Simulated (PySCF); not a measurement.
**CH2GeN (SMILES N#[C][GeH2]) at UMN15-L-D3(0)/6-311++G(d,p)**

Aim: the electrostatic solvation energy at fixed shape (C-PCM, chlorobenzene) of CH2GeN at UMN15-L-D3(0)/6-311++G**, from 2 runs. The job is set up through a Python script.

The results are computed with PySCF 2.14.0.

4 further runs of the same task are left out: 1 that didn't finish, 3 set aside as unsound or not needed.

**1. The structure to begin with**

CH2GeN has 5 atoms, charge 0, and is taken as a doublet. SMILES: `N#[C][GeH2]`. The coordinates come from a PBE0-D4/def2-TZVP relaxation.

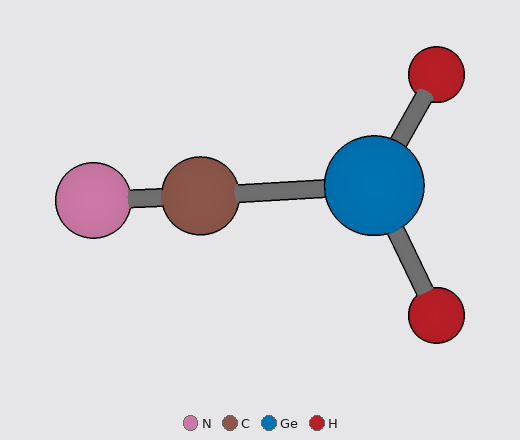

Viewed from a chosen angle; nitrogen pink, carbon brown, germanium blue, hydrogen red.

**2. The charge distribution at UMN15-L-D3(0)/6-311++G(d,p)**

Input file run.py:

```python
# N#[C][GeH2]
from pyscf import gto, dft

mol = gto.Mole()
mol.atom = '''
N      3.005987    -1.945095     2.443794
C      1.584346    -1.012704     1.077900
Ge    -0.596964     0.456180    -1.398586
H     -3.134867    -0.941084    -1.315060
H     -0.764016     3.303997    -0.886093
'''
mol.verbose = 4
mol.basis = '6-311++g**'
mol.spin = 1
mol.max_memory = 1860
mol.unit = 'bohr'
mol.build()

calc0 = dft.UKS(mol, xc='mn15-l')
calc0.disp = 'd3zero'
calc0.max_cycle = 100
calc0.kernel()
if not calc0.converged:
    calc0 = calc0.newton().run(calc0.mo_coeff, calc0.mo_occ)

etot = calc0.e_tot
print('E = %.10f Eh' % etot)
dip = calc0.dip_moment()
pop, q = calc0.mulliken_pop()
quad = calc0.quad_moment()
```

Command:

```console
$ OMP_NUM_THREADS=1 python run.py
```

The program printed:

```text
PySCF version 2.14.0

[INPUT] num. atoms = 5
[INPUT] num. electrons = 47
[INPUT] charge = 0
[INPUT] spin (= nelec alpha-beta = 2S) = 1
[INPUT] symmetry False subgroup None
[INPUT] Mole.unit = bohr
[INPUT] Symbol           X                Y                Z      unit          X                Y                Z       unit  Magmom
[INPUT]  1 N      1.590699816722  -1.029299947074   1.293200092983 AA    3.005987000000  -1.945095000000   2.443794000000 Bohr   0.0
[INPUT]  2 C      0.838399797412  -0.535899878208   0.570400115651 AA    1.584346000000  -1.012704000000   1.077900000000 Bohr   0.0
[INPUT]  3 Ge    -0.315899744540   0.241400060077  -0.740099838712 AA   -0.596964000000   0.456180000000  -1.398586000000 Bohr   0.0
[INPUT]  4 H     -1.658900175665  -0.498000206361  -0.695899782992 AA   -3.134867000000  -0.941084000000  -1.315060000000 Bohr   0.0
[INPUT]  5 H     -0.404299855978   1.748399917348  -0.468900222356 AA   -0.764016000000   3.303997000000  -0.886093000000 Bohr   0.0

nuclear repulsion = 137.584881981362
number of shells = 48
number of NR pGTOs = 172
number of NR cGTOs = 102
basis = 6-311++g**
ecp = {}

******** <class 'pyscf.dft.uks.UKS'> ********
method = UKS
initial guess = minao
damping factor = 0
level_shift factor = 0
DIIS = <class 'pyscf.scf.diis.CDIIS'>
diis_start_cycle = 1
diis_space = 8
diis_damp = 0
SCF conv_tol = 1e-09
SCF conv_tol_grad = None
SCF max_cycles = 100
direct_scf = True
direct_scf_tol = 1e-13
number electrons alpha = 24  beta = 23
XC library pyscf.dft.libxc version 7.0.0
    S. Lehtola, C. Steigemann, M. J.T. Oliveira, and M. A.L. Marques.,  SoftwareX 7, 1–5 (2018)
XC functionals = mn15-l
radial grids:
    Treutler-Ahlrichs [JCP 102, 346 (1995); DOI:10.1063/1.469408] (M4) radial grids

becke partition: Becke, JCP 88, 2547 (1988); DOI:10.1063/1.454033
pruning grids: <function nwchem_prune>
grids dens level: 3
symmetrized grids: False
atomic radii adjust function: <function treutler_atomic_radii_adjust>
small_rho_cutoff = 0
Set gradient conv threshold to 3.16228e-05
tot grids = 68280
Calc dispersion correction with DFTD3.
Parameters: xc=mn15-l, version=d3zero, atm=False
init E= -2169.21570853364
[... the frontier-level lines of each cycle are left out ...]


cycle= 1 E= -2170.84061148975  delta_E= -1.62  |g|= 1.77  |ddm|= 1.51
cycle= 2 E= -2170.49604109674  delta_E= 0.345  |g|= 1.26  |ddm|= 0.98
cycle= 3 E= -2170.53154895422  delta_E= -0.0355  |g|= 1.02  |ddm|= 1.17
cycle= 4 E= -2170.9103441247  delta_E= -0.379  |g|= 0.353  |ddm|= 0.705
cycle= 5 E= -2170.9537283258  delta_E= -0.0434  |g|= 0.0961  |ddm|= 0.249
cycle= 6 E= -2170.95798806232  delta_E= -0.00426  |g|= 0.011  |ddm|= 0.0676
cycle= 7 E= -2170.95806229784  delta_E= -7.42e-05  |g|= 0.00359  |ddm|= 0.0148
cycle= 8 E= -2170.95807061361  delta_E= -8.32e-06  |g|= 0.00181  |ddm|= 0.00538
cycle= 9 E= -2170.95807354738  delta_E= -2.93e-06  |g|= 0.000538  |ddm|= 0.00226
cycle= 10 E= -2170.95807414136  delta_E= -5.94e-07  |g|= 0.000224  |ddm|= 0.00132
cycle= 11 E= -2170.95807424289  delta_E= -1.02e-07  |g|= 5.54e-05  |ddm|= 0.000557
cycle= 12 E= -2170.9580742489  delta_E= -6.01e-09  |g|= 2.44e-05  |ddm|= 0.000139
cycle= 13 E= -2170.95807424945  delta_E= -5.51e-10  |g|= 6.64e-06  |ddm|= 3.98e-05
Extra cycle  E= -2170.95807424948  delta_E= -3.41e-11  |g|= 4.43e-06  |ddm|= 1.32e-05
converged SCF energy = -2170.95807424948  <S^2> = 0.75595828  2S+1 = 2.0059494
E = -2170.9580742495 Eh
Dipole moment(X, Y, Z, Debye): -2.31438,  1.55613, -2.60228
 ** Mulliken pop       alpha | beta **
pop of  0 N 1s        0.55670 | 0.55665
pop of  0 N 2s        0.43798 | 0.43812
pop of  0 N 3s        0.47200 | 0.46790
pop of  0 N 4s        0.49860 | 0.49696
pop of  0 N 5s        0.01176 | 0.01247
pop of  0 N 2px       0.11970 | 0.10967
pop of  0 N 2py       0.10391 | 0.09946
pop of  0 N 2pz       0.11881 | 0.11048
pop of  0 N 3px       0.29597 | 0.27305
pop of  0 N 3py       0.26668 | 0.25584
pop of  0 N 3pz       0.29575 | 0.27503
pop of  0 N 4px       0.17209 | 0.15889
pop of  0 N 4py       0.17371 | 0.16710
pop of  0 N 4pz       0.17354 | 0.15517
pop of  0 N 5px      -0.00444 | -0.00448
pop of  0 N 5py       0.00031 | 0.00054
pop of  0 N 5pz      -0.00450 | -0.00346
pop of  0 N 3dxy      0.00327 | 0.00325
pop of  0 N 3dyz      0.00315 | 0.00314
pop of  0 N 3dz^2     0.00447 | 0.00452
pop of  0 N 3dxz      0.00405 | 0.00401
pop of  0 N 3dx2-y2    0.00369 | 0.00369
pop of  1 C 1s        0.56029 | 0.56036
pop of  1 C 2s        0.43337 | 0.43325
pop of  1 C 3s        0.38991 | 0.39346
pop of  1 C 4s        0.24588 | 0.26844
pop of  1 C 5s        0.02729 | 0.03628
pop of  1 C 2px       0.09689 | 0.09946
pop of  1 C 2py       0.08579 | 0.08805
pop of  1 C 2pz       0.09345 | 0.09691
pop of  1 C 3px       0.24300 | 0.25114
pop of  1 C 3py       0.22925 | 0.23622
pop of  1 C 3pz       0.23751 | 0.24992
pop of  1 C 4px       0.08681 | 0.09552
pop of  1 C 4py       0.12281 | 0.13066
pop of  1 C 4pz       0.07885 | 0.10141
pop of  1 C 5px       0.00251 | 0.00421
pop of  1 C 5py       0.00803 | 0.00705
pop of  1 C 5pz       0.00606 | 0.00885
pop of  1 C 3dxy      0.00472 | 0.00396
pop of  1 C 3dyz      0.00428 | 0.00396
pop of  1 C 3dz^2     0.00903 | 0.00455
pop of  1 C 3dxz      0.00527 | 0.00511
pop of  1 C 3dx2-y2    0.00547 | 0.00507
pop of  2 Ge 1s        0.38683 | 0.38679
pop of  2 Ge 2s        0.59101 | 0.59108
pop of  2 Ge 3s        0.50286 | 0.50223
pop of  2 Ge 4s        0.48751 | 0.48803
pop of  2 Ge 5s        0.41107 | 0.40782
pop of  2 Ge 6s        0.60471 | 0.60916
pop of  2 Ge 7s        0.53371 | 0.43985
pop of  2 Ge 8s        0.22680 | 0.13694
pop of  2 Ge 2px       0.08520 | 0.08511
pop of  2 Ge 2py       0.08519 | 0.08517
pop of  2 Ge 2pz       0.08527 | 0.08499
pop of  2 Ge 3px       0.91020 | 0.91025
pop of  2 Ge 3py       0.91021 | 0.91022
pop of  2 Ge 3pz       0.91018 | 0.91033
pop of  2 Ge 4px       0.75688 | 0.75321
pop of  2 Ge 4py       0.75662 | 0.75553
pop of  2 Ge 4pz       0.75931 | 0.74791
pop of  2 Ge 5px       0.24128 | 0.24485
pop of  2 Ge 5py       0.24155 | 0.24346
pop of  2 Ge 5pz       0.23937 | 0.24827
pop of  2 Ge 6px       0.16227 | 0.11482
pop of  2 Ge 6py       0.15767 | 0.14050
pop of  2 Ge 6pz       0.19545 | 0.04943
pop of  2 Ge 7px       0.21813 | 0.11326
pop of  2 Ge 7py       0.19814 | 0.15641
pop of  2 Ge 7pz       0.30491 | 0.03083
pop of  2 Ge 8px       0.06272 | 0.02930
pop of  2 Ge 8py       0.04197 | 0.04325
pop of  2 Ge 8pz       0.14597 | 0.00416
pop of  2 Ge 3dxy      0.81302 | 0.81517
pop of  2 Ge 3dyz      0.81197 | 0.81624
pop of  2 Ge 3dz^2     0.81121 | 0.81678
pop of  2 Ge 3dxz      0.81206 | 0.81691
pop of  2 Ge 3dx2-y2    0.81288 | 0.81548
pop of  2 Ge 4dxy      0.17600 | 0.17519
pop of  2 Ge 4dyz      0.17657 | 0.17451
pop of  2 Ge 4dz^2     0.17709 | 0.17444
pop of  2 Ge 4dxz      0.17674 | 0.17448
pop of  2 Ge 4dx2-y2    0.17610 | 0.17521
pop of  2 Ge 5dxy      0.02321 | 0.01941
pop of  2 Ge 5dyz      0.01820 | 0.01675
pop of  2 Ge 5dz^2     0.02030 | 0.02041
pop of  2 Ge 5dxz      0.02076 | 0.01732
pop of  2 Ge 5dx2-y2    0.02516 | 0.02367
pop of  3 H 1s        0.12139 | 0.11785
pop of  3 H 2s        0.27877 | 0.27777
pop of  3 H 3s        0.12165 | 0.13024
pop of  3 H 4s       -0.00314 | -0.00598
pop of  3 H 2px       0.00401 | 0.00458
pop of  3 H 2py       0.00183 | 0.00168
pop of  3 H 2pz       0.00152 | 0.00036
pop of  4 H 1s        0.12139 | 0.11785
pop of  4 H 2s        0.27876 | 0.27776
pop of  4 H 3s        0.12166 | 0.13025
pop of  4 H 4s       -0.00314 | -0.00598
pop of  4 H 2px       0.00087 | 0.00055
pop of  4 H 2py       0.00492 | 0.00542
pop of  4 H 2pz       0.00156 | 0.00065
In total            24.00000 | 23.00000
 ** Mulliken atomic charges   ( Nelec_alpha | Nelec_beta ) **
charge of  0N =     -0.29518  (     3.70719      3.58799 )
charge of  1C =     -0.06033  (     2.97648      3.08384 )
charge of  2Ge =      0.46056  (    16.26427     15.27517 )
charge of  3H =     -0.05253  (     0.52602      0.52650 )
charge of  4H =     -0.05252  (     0.52603      0.52650 )
Traceless quadrupole moment (Debye*A):
```

Wall time 31 s (1 thread of AMD EPYC, shared host); peak memory 0.55 GiB.

Atomic charges (e):

| atom | Mulliken |
| --- | --- |
| N1 | -0.295 |
| C2 | -0.060 |
| Ge3 | +0.461 |
| H4 | -0.052 |
| H5 | -0.052 |

(Continued in part 2 of 2.)
